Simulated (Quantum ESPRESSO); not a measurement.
# LiF: pressure against volume, fitted and tested on a withheld row

System: LiF, 1 Li and 1 F in the cell, space group Fm-3m. From the study “LiF (Fm-3m): phonons against volume”.

Method: DFT PBE, scalar-relativistic, plane waves, GBRV ultrasoft pseudopotentials (Quantum ESPRESSO 7.5). Settings shared by all rows: cutoff 45 Ry, 12×12×12 k-mesh, fixed occupations, SCF threshold 1.00e-12 Ry. The supercell is 7.2 Å across at its narrowest and was not tested against a larger one: only its own wavevectors are exact, and acoustic branches between them, with the entropy at low temperature, can be off.

Each row is one run; the cell is scaled evenly and the fractional positions agree within 0.0002.

Results; the value marked ? is withheld (times on 4 MPI ranks of Arm Neoverse V1, shared host):

| volume (Å³/atom) | pressure (GPa) | time |
| --- | --- | --- |
| 8.1479 | 2.203 | 2.5 s |
| 8.2739 | 1.066 | 2.5 s |
| 8.3999 | 0.016 | 2.6 s |
| 8.5259 | ? | 2.6 s |
| 8.6519 | -1.857 | 2.6 s |
| 8.8198 | -2.954 | 2.5 s |

What pressure should the row at volume = 8.5259 Å³/atom hold? Fit a suitable law to the other rows.

**Law.** The bulk modulus is B = −dP/d ln V, and it changes with volume, so the pressure is fitted as a parabola in u = ln(V/8.5259). In symbols, P = c0 + c1 u + c2 u², with pressure in GPa.

**Fit.** Least squares on 5 rows gives c0 = -0.95864, c1 = -63.4678 and c2 = 136.923.

| volume (Å³/atom) | u | computed | fit | computed − fit |
| --- | --- | --- | --- | --- |
| 8.1479 | -0.045348 | 2.203 | 2.2011 | 0.0019 |
| 8.2739 | -0.030003 | 1.066 | 1.0688 | -0.0028 |
| 8.3999 | -0.014889 | 0.016 | 0.0167 | -0.0007 |
| 8.6519 | 0.01467 | -1.857 | -1.8603 | 0.0033 |
| 8.8198 | 0.033891 | -2.954 | -2.9523 | -0.0017 |

At V = 8.5259, where u = 0, the slope gives B = −dP/d ln V = 63.5 GPa. The fit crosses zero pressure at u = -0.0146, V = 8.402 Å³/atom.

**Prediction.** At volume = 8.5259 Å³/atom, u = 0, so the law predicts -0.9586 GPa. The computed value is -0.957 GPa, 0.0016 above the prediction (0.2 % of it). The row lies between fitted rows, so this is an interpolation. The miss is smaller than the rms residual of the fit, 0.0023.

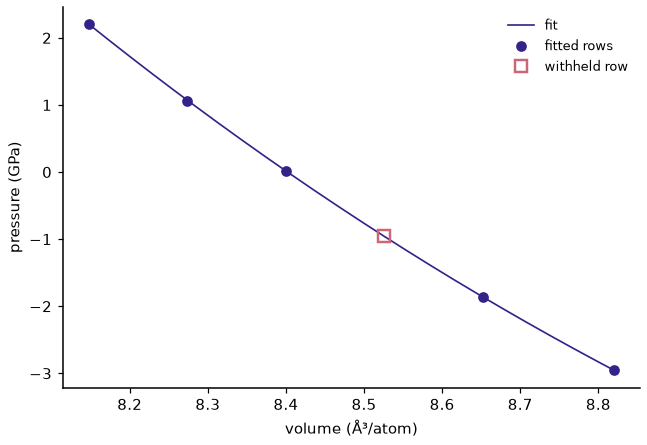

The rows, the fitted law and the withheld row.

[Hosts, paths, dates, database ids (printed as entryN), source tags and the programs' standing remarks are cut or masked in the printed files.]

[A step with changed settings may run another functional than the one named; its input shows which.]
